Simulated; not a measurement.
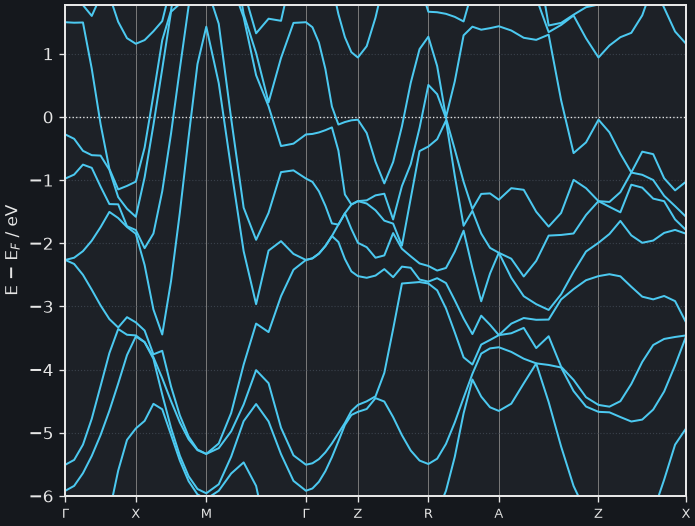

Figure made from data computed with an electronic-structure code.

Band structure. Energies are counted from the Fermi level. The path runs straight from each named point to the next.

This input was run:

```
crystal:
  lattice:
    - [2.848, 0.0, 0.0]
    - [0.0, 2.848, 0.0]
    - [0.0, 0.0, 3.863]
  atoms:
    - { symbol: Nb, position: [0.5, 0.5, 0.5] }
    - { symbol: Ir, position: [0.0, 0.0, 0.0] }
kpoints:
  mp_grid: { grid: [14, 14, 11] }
  band_path:
    path:
      - [0.0, 0.0, 0.0]
      - [0.0, 0.5, 0.0]
      - [0.5, 0.5, 0.0]
      - [0.0, 0.0, 0.0]
      - [0.0, 0.0, 0.5]
      - [0.0, 0.5, 0.5]
      - [0.5, 0.5, 0.5]
      - [0.0, 0.0, 0.5]
      - [0.0, 0.5, 0.0]
    npoints: 8
scf:
  occupations: { method: fermi_dirac, width: 0.08 }
hamiltonian:
  xc: pbe
  pseudopotentials: { kind: paw }
output:
  forces: true
  stress: true
  eigenvalues: true
  efg: { contact_densities: true }
  populations: true
  bader: true
  dos: { projected: true, de: 0.2, e_range: [-14, 8] }
```

**Metal, semiconductor or insulator?**

A metal: 4 bands cross the Fermi level along this path.

**Which levels at Γ lie nearest to the Fermi level?**

At Γ the nearest levels lie 0.28 eV below and 1.50 eV above the Fermi level.

The cell is at 7 GPa in this functional. Spin-orbit coupling is left out, which matters for Ir.

The run behind this (2 atoms in its input) needed 27 s of wall time on one thread (processor not recorded). The program was a development build.
